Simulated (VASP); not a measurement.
Ni: geometry relaxation (part 1 of 2)

Ni (2 atoms in the cell), computed with Kohn-Sham DFT of a periodic cell, PBE, VASP PAW PBE potentials, recommended, spin-polarised (VASP 6.6.1).

The structure derives from an entry of the Crystallography Open Database.

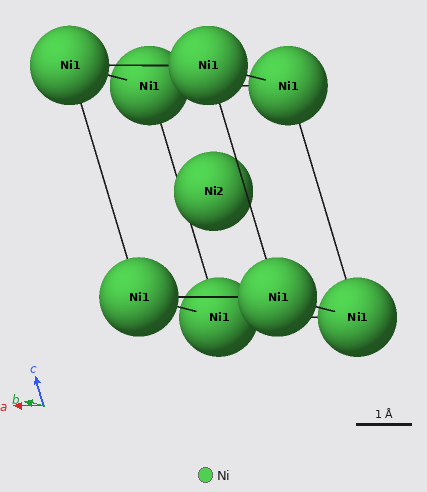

Figure 1. The starting structure (spheres-only view of the reduced cell, seen at an oblique angle; atoms are numbered from 1 in the order of the input).

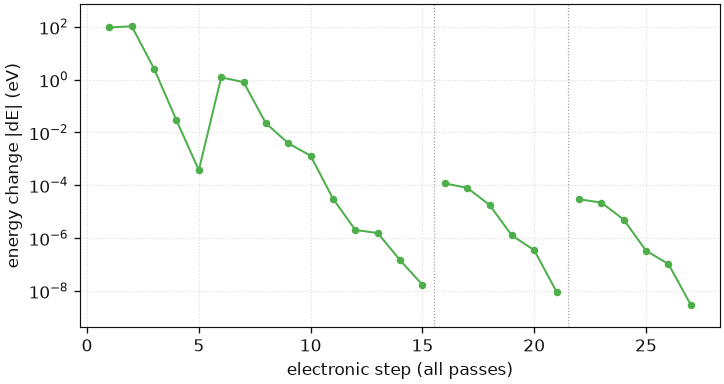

Figure 2. Convergence of the self-consistent field: energy change |dE| against the electronic step. Each stretch between dotted lines is the SCF of one geometry step of a relaxation. The 3 ionic steps take 6 to 15 electronic steps each. The density is held fixed in the first few steps, and dE rises again when its update begins.

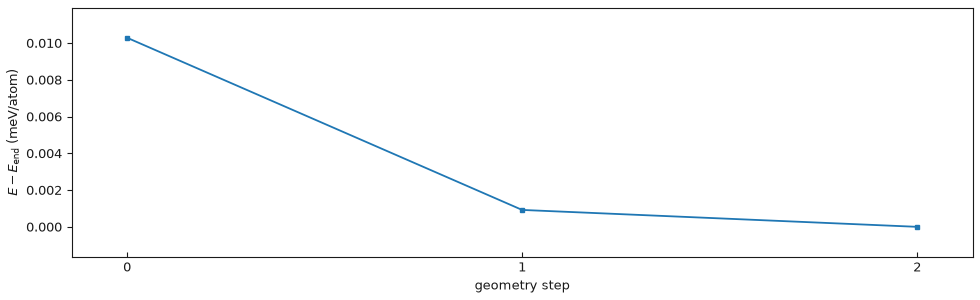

Figure 3. Progress of the relaxation, step by step (steps are counted from 0). No atom moves by more than 0.005 Å relative to the cell. The space group (tolerance 0.01 Å) goes from Fm-3m (No. 225) to R-3m (No. 166). After 2 geometry steps the energy has fallen by next to nothing (0.0 meV per atom). All forces vanish by symmetry, so only the cell relaxes.

The input and output of the run follow.

INCAR:
```
ALGO = Normal
EDIFF = 1E-7
EDIFFG = -0.002
ENCUT = 520
GGA = PE
IBRION = 2
ISIF = 4
ISMEAR = 0
ISPIN = 2
LASPH = True
LCHARG = False
LMAXMIX = 4
LORBIT = 11
LREAL = False
LWAVE = False
MAGMOM = 0.8 -0.8
NELM = 150
NSW = 80
PREC = Accurate
SIGMA = 0.1
```

KPOINTS:
```
k-points
0
Gamma
  21 21 21
```

POSCAR:
```
Ni                                      
1.0
   -1.7970957747     -1.7970957747      3.5865586899
   -3.5865586899     -1.7970957747      1.7970957747
   -1.7970957747     -3.5865586899      1.7970957747
  Ni            
     2
Direct
     0.0000000000000000    0.0000000000000000    0.0000000000000000
     0.5000000000000000    0.5000000000000000    0.5000000000000000
```

Run as:
```bash
cat potpaw_PBE.64/Ni/POTCAR > POTCAR
mpirun -np 1 vasp_std > vasp.out
```

OSZICAR:
```
N       E                     dE             d eps       ncg     rms          rms(c)
DAV:   1     0.941882405355E+02    0.94188E+02   -0.95622E+03 50952   0.199E+03
DAV:   2    -0.102566611446E+02   -0.10444E+03   -0.10011E+03 49962   0.296E+02
DAV:   3    -0.128238717566E+02   -0.25672E+01   -0.25002E+01 57180   0.676E+01
DAV:   4    -0.128525364362E+02   -0.28665E-01   -0.28655E-01 70502   0.579E+00
DAV:   5    -0.128529080357E+02   -0.37160E-03   -0.37159E-03 59330   0.555E-01    0.133E+01
DAV:   6    -0.116355907662E+02    0.12173E+01   -0.17585E+01 51930   0.887E+01    0.922E+00
DAV:   7    -0.108336762903E+02    0.80191E+00   -0.35707E+00 51588   0.375E+01    0.228E+00
DAV:   8    -0.108116202462E+02    0.22056E-01   -0.31375E-02 74674   0.280E+00    0.107E+00
DAV:   9    -0.108077532724E+02    0.38670E-02   -0.25603E-03 74346   0.786E-01    0.357E-01
DAV:  10    -0.108064479276E+02    0.13053E-02   -0.10749E-03 80312   0.687E-01    0.636E-02
DAV:  11    -0.108064786548E+02   -0.30727E-04   -0.10547E-04 65706   0.181E-01    0.334E-02
DAV:  12    -0.108064766361E+02    0.20187E-05   -0.15740E-05 75028   0.751E-02    0.207E-02
DAV:  13    -0.108064781786E+02   -0.15425E-05   -0.34601E-06 75208   0.317E-02    0.111E-02
DAV:  14    -0.108064780344E+02    0.14427E-06   -0.12359E-06 55676   0.252E-02    0.189E-03
DAV:  15    -0.108064780175E+02    0.16849E-07   -0.11633E-07 36484   0.494E-03
   1 F= -.10806478E+02 E0= -.10791219E+02  d E =-.108065E+02  mag=    -0.0000
       N       E                     dE             d eps       ncg     rms          rms(c)
DAV:   1    -0.108065956344E+02   -0.11760E-03   -0.28805E-03 54240   0.515E-01    0.775E-02
DAV:   2    -0.108065163039E+02    0.79331E-04   -0.71943E-05 71650   0.196E-01    0.342E-02
DAV:   3    -0.108064983674E+02    0.17936E-04   -0.41255E-05 67932   0.879E-02    0.984E-03
DAV:   4    -0.108064971183E+02    0.12492E-05   -0.54831E-06 63726   0.584E-02    0.416E-03
DAV:   5    -0.108064967716E+02    0.34666E-06   -0.64209E-07 56918   0.137E-02    0.197E-03
DAV:   6    -0.108064967625E+02    0.91463E-08   -0.76861E-08 26658   0.449E-03
   2 F= -.10806497E+02 E0= -.10791270E+02  d E =-.187449E-04  mag=    -0.0000
       N       E                     dE             d eps       ncg     rms          rms(c)
DAV:   1    -0.108065260478E+02   -0.29276E-04   -0.80137E-04 54120   0.272E-01    0.409E-02
DAV:   2    -0.108065040153E+02    0.22033E-04   -0.19773E-05 71648   0.103E-01    0.180E-02
DAV:   3    -0.108064990350E+02    0.49803E-05   -0.11483E-05 68236   0.463E-02    0.521E-03
DAV:   4    -0.108064987043E+02    0.33066E-06   -0.14982E-06 58154   0.305E-02    0.220E-03
DAV:   5    -0.108064986006E+02    0.10376E-06   -0.14637E-07 27068   0.726E-03    0.105E-03
DAV:   6    -0.108064986036E+02   -0.29740E-08   -0.61122E-08 25842   0.326E-03
   3 F= -.10806499E+02 E0= -.10791290E+02  d E =-.205860E-04  mag=     0.0000
```

Parts of OUTCAR:
```
EDIFF = 1E-7
   EDIFFG = -0.002
   ENCUT = 520
   GGA = PE
   IBRION = 2
   ISIF = 4
   ISMEAR = 0
   ISPIN = 2
   LASPH = True
   LORBIT = 11
   LREAL = False
   NELM = 150
   NSW = 80
   PREC = Accurate

 ion  position               nearest neighbor table
   1  0.000  0.000  0.000-   2 2.54   2 2.54   2 2.54   2 2.54   2 2.54   2 2.54
   2  0.500  0.500  0.500-   1 2.54   1 2.54   1 2.54   1 2.54   1 2.54   1 2.54

  LATTYP: Found a trigonal (rhomboedric) cell.
 ALAT       =     4.3957376722
 COS(alpha) =     0.8342773492

  Lattice vectors:

 A1 = (  -1.7970957747,  -1.7970957747,   3.5865586899)
 A2 = (  -3.5865586899,  -1.7970957747,   1.7970957747)
 A3 = (  -1.7970957747,  -3.5865586899,   1.7970957747)

Analysis of symmetry for initial positions (statically):
=====================================================================
 Subroutine PRICEL returns following result:

  LATTYP: Found a trigonal (rhomboedric) cell.
 ALAT       =     2.5360828423
 COS(alpha) =     0.5021270476

  Lattice vectors:

 A1 = (   0.0038164298,   1.7932793449,  -1.7932793450)
 A2 = (   1.7932793449,   1.7932793450,  -0.0038164297)
 A3 = (   1.7932793450,   0.0038164298,  -1.7932793450)

   2 primitive cells build up your supercell.

 Routine SETGRP: Setting up the symmetry group for a
 trigonal (rhombohedral) supercell.

 Subroutine GETGRP returns: Found 12 space group operations
 (whereof 12 operations were pure point group operations)
 out of a pool of 12 trial point group operations.

The static configuration has the point symmetry D_3d.

Analysis of symmetry for dynamics (positions and initial velocities):
=====================================================================
 Subroutine PRICEL returns following result:

  LATTYP: Found a trigonal (rhomboedric) cell.
 ALAT       =     2.5360828423
 COS(alpha) =     0.5021270476

  Lattice vectors:

 A1 = (   0.0038164298,   1.7932793449,  -1.7932793450)
 A2 = (   1.7932793449,   1.7932793450,  -0.0038164297)
 A3 = (   1.7932793450,   0.0038164298,  -1.7932793450)

   2 primitive cells build up your supercell.

 Routine SETGRP: Setting up the symmetry group for a
 trigonal (rhombohedral) supercell.

 Subroutine GETGRP returns: Found 12 space group operations
 (whereof 12 operations were pure point group operations)
 out of a pool of 12 trial point group operations.

The dynamic configuration has the point symmetry D_3d.

Analysis of structural, dynamic, and magnetic symmetry:
=====================================================================
 Subroutine PRICEL returns following result:

  LATTYP: Found a trigonal (rhomboedric) cell.
 ALAT       =     2.5360828423
 COS(alpha) =     0.5021270476

  Lattice vectors:

 A1 = (   0.0038164298,   1.7932793449,  -1.7932793450)
 A2 = (   1.7932793449,   1.7932793450,  -0.0038164297)
 A3 = (   1.7932793450,   0.0038164298,  -1.7932793450)

   2 primitive cells build up your supercell.

 Routine SETGRP: Setting up the symmetry group for a
 trigonal (rhombohedral) supercell.

 Subroutine GETGRP returns: Found 12 space group operations
 (whereof 12 operations were pure point group operations)
 out of a pool of 12 trial point group operations.

The overall configuration has the point symmetry D_3d.

 Subroutine INISYM returns: Found 12 space group operations
 (whereof 12 operations are pure point group operations),
 and found     2 'primitive' translations

----------------------------------------------------------------------------------------

                                     Primitive cell

  volume of cell :      11.4970

  direct lattice vectors                    reciprocal lattice vectors
     0.003816430  1.793279345 -1.793279345    -0.279710452  0.279116441 -0.279116441
     1.793279345  1.793279345 -0.003816430     0.279116441  0.279116441  0.279710452
     1.793279345  0.003816430 -1.793279345     0.279116441 -0.279710452 -0.279116441

  length of vectors
     2.536082842  2.536082842  2.536082842     0.483787052  0.483787052  0.483787052

  position of ions in fractional coordinates (direct lattice)
     0.000000000  0.000000000  0.000000000

  ion indices of the primitive-cell ions
   primitive index   ion index
                 1           1

----------------------------------------------------------------------------------------

 KPOINTS: k-points

Automatic generation of k-mesh.
 Grid dimensions read from file:
 generate k-points for:   21   21   21

 Generating k-lattice:

  Cartesian coordinates                     Fractional coordinates (reciprocal lattice)
     0.006659773  0.006659773  0.019951032     0.047619048  0.000000000  0.000000000
    -0.019951032  0.006659773 -0.006659773    -0.000000000  0.047619048 -0.000000000
     0.006659773 -0.019951032 -0.006659773    -0.000000000 -0.000000000  0.047619048

  Length of vectors
     0.022062385  0.022062385  0.022062385

  Shift w.r.t. Gamma in fractional coordinates (k-lattice)
     0.000000000  0.000000000  0.000000000

 Subroutine IBZKPT returns following result:
 ===========================================

 Found    891 irreducible k-points:

 Following reciprocal coordinates:
            Coordinates               Weight
  0.000000  0.000000  0.000000      1.000000
  0.047619  0.000000  0.000000      6.000000
  0.095238  0.000000  0.000000      6.000000
  0.142857  0.000000  0.000000      6.000000
  0.190476  0.000000  0.000000      6.000000
  0.238095  0.000000  0.000000      6.000000
  0.285714  0.000000  0.000000      6.000000
  0.333333  0.000000  0.000000      6.000000
  0.380952  0.000000  0.000000      6.000000
  0.428571  0.000000  0.000000      6.000000
  0.476190  0.000000  0.000000      6.000000
  0.047619  0.047619  0.000000      6.000000
  0.095238  0.047619  0.000000     12.000000
  0.142857  0.047619  0.000000     12.000000
  0.190476  0.047619  0.000000     12.000000
  0.238095  0.047619  0.000000     12.000000
  0.285714  0.047619  0.000000     12.000000
  0.333333  0.047619  0.000000     12.000000
  0.380952  0.047619  0.000000     12.000000
  0.428571  0.047619  0.000000     12.000000
  0.476190  0.047619  0.000000     12.000000
 -0.476190  0.047619 -0.000000     12.000000
 -0.428571  0.047619 -0.000000     12.000000
 -0.380952  0.047619 -0.000000     12.000000
 [... further k-points ...]
   k-points           NKPTS =    891   k-points in BZ     NKDIM =    891   number of bands    NBANDS=     14
   number of dos      NEDOS =    301   number of ions     NIONS =      2
   total plane-waves  NPLWV =  46656
   dimension x,y,z NGX =    36 NGY =   36 NGZ =   36
   dimension x,y,z NGXF=    72 NGYF=   72 NGZF=   72
   ions per type =               2
   NGX,Y,Z   is equivalent  to a cutoff of  13.62, 13.62, 13.62 a.u.
   NGXF,Y,Z  is equivalent  to a cutoff of  27.23, 27.23, 27.23 a.u.
 SYSTEM =  unknown system
   PREC   = accura    normal or accurate (medium, high low for compatibility)
   ISTART =      0    job   : 0-new  1-cont  2-samecut
   ICHARG =      2    charge: 1-file 2-atom 10-const
   ISPIN  =      2    spin polarized calculation?
   LNONCOLLINEAR =      F non collinear calculations
   LSORBIT =      F    spin-orbit coupling
   LASPH  =      T    aspherical Exc in radial PAW
   ENCUT  =  520.0 eV  38.22 Ry    6.18 a.u.   8.17  8.17  8.17*2*pi/ulx,y,z
   NELM   =    150;   NELMIN=  2; NELMDL= -5     # of ELM steps
   EDIFF  = 0.1E-06   stopping-criterion for ELM
   LREAL  =      F    real-space projection
   EDIFFG = -.2E-02   stopping-criterion for IOM
   NSW    =     80    number of steps for IOM
   IBRION =      2    ionic relax: 0-MD 1-quasi-New 2-CG
   NFREE  =      1    steps in history (QN), initial steepest desc. (CG)
   ISIF   =      4    stress and relaxation
   ISYM   =      2    0-nonsym 1-usesym 2-fastsym
   POTIM  = 0.5000    time-step for ionic-motion
   TEBEG  =    0.0;   TEEND  =   0.0 temperature during run
   PSTRESS=    0.0 pullay stress
   NELECT =      20.0000    total number of electrons
   NUPDOWN=      -1.0000    fix difference up-down
   EMIN   =  10.00;   EMAX   =-10.00  energy-range for DOS
   EFERMI =   0.00;   METHOD = LEGACY
   ISMEAR =     0;   SIGMA  =   0.10  broadening in eV -4-tet -1-fermi 0-gaus
   EFERMI_NEDOS =   21; number of points for ismear=-14 and -15
   IALGO  =     38    algorithm
   IMIX   =      4    mixing-type and parameters
     AMIX     =   0.40;   BMIX     =  1.00
     AMIX_MAG =   1.60;   BMIX_MAG =  1.00
  volume/ion in A,a.u.               =      11.50        77.59
  Fermi-wavevector in a.u.,A,eV,Ry     =   1.562715  2.953103 33.226487  2.442078
  Thomas-Fermi vector in A             =   2.665593
   LORBIT       =     11    0 simple, 1 ext, 2 COOP (PROOUT), +10 PAW based schemes
   GGA     = PE    functional components
   LHFCALC =     F    Hartree Fock is set to
   AEXX    =    0.0000 exact exchange contribution
   IVDW    =     0    specifies the selected vdW correction
   LEPSILON=     F    determine dielectric tensor
   LRPA    =     F    only Hartree local field effects (RPA)
 conjugate gradient relaxation of ions
 spin polarized calculation
 Gauss-broadening in eV      SIGMA  =   0.10
  energy-cutoff  :      520.00
  volume of cell :       22.99
 maximum number of plane-waves:       639
 NGX is ok and might be reduce to    36
   NGX = 17   NGY = 17   NGZ = 17

--------------------------------------- Ionic step        1  -------------------------------------------

 number of electron      20.0000001 magnetization      -0.0000000

 number of electron      20.0000001 magnetization       0.0000000

 Free energy of the ion-electron system (eV)
  ---------------------------------------------------
  ext. energy  EPLUGINS =         0.00000000
  ---------------------------------------------------
  free energy    TOTEN  =       -10.80647802 eV

  energy without entropy =      -10.77596022  energy(sigma->0) =      -10.79121912

------------------------ aborting loop because EDIFF is reached ----------------------------------------
```

Run time: the PBE cell relaxation behind this (2 atoms in its input) took 22 min of wall time on one MPI rank of Intel Xeon Platinum 8488C (Sapphire Rapids). The host was shared with other jobs, which can slow a run.
